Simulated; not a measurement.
# Eu₂AuGe₃: which moments are parallel?

Eu₂AuGe₃, hexagonal, space group P6̄m2 (No. 187). Collinear spins, LDA+U. Red arrows stand for moments up, blue ones for moments down; the arrows' direction in space is only a way to draw them. Other atoms are drawn small. Thin lines mark a cell that repeats in the calculation.

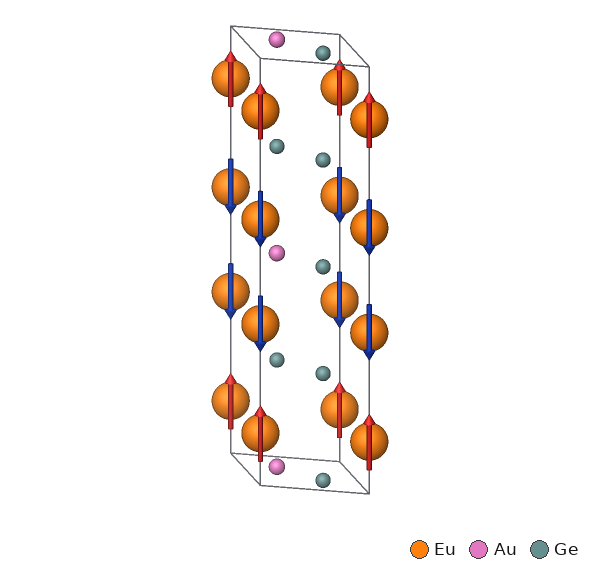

The Eu atoms carry 6.93 μB each, as the program attributes them to the atoms. Counted once each, as many moments point up as down, so the order is antiferromagnetic; the picture shows some atoms more than once. Seen from any one Eu atom, the one Eu at 4.28 Å is parallel; all six Eu at 4.39 Å are parallel; the one Eu at 4.45 Å is antiparallel. One run doesn't tell whether another order has a lower energy.

Cost of the run (SCF, LDA+U, spin-polarised, Eu2Ge3Au, 12 atoms, k-mesh 12×12×3, cutoff 420 eV): 2.9 min of wall time on 4 threads of Arm Neoverse V1, shared host.
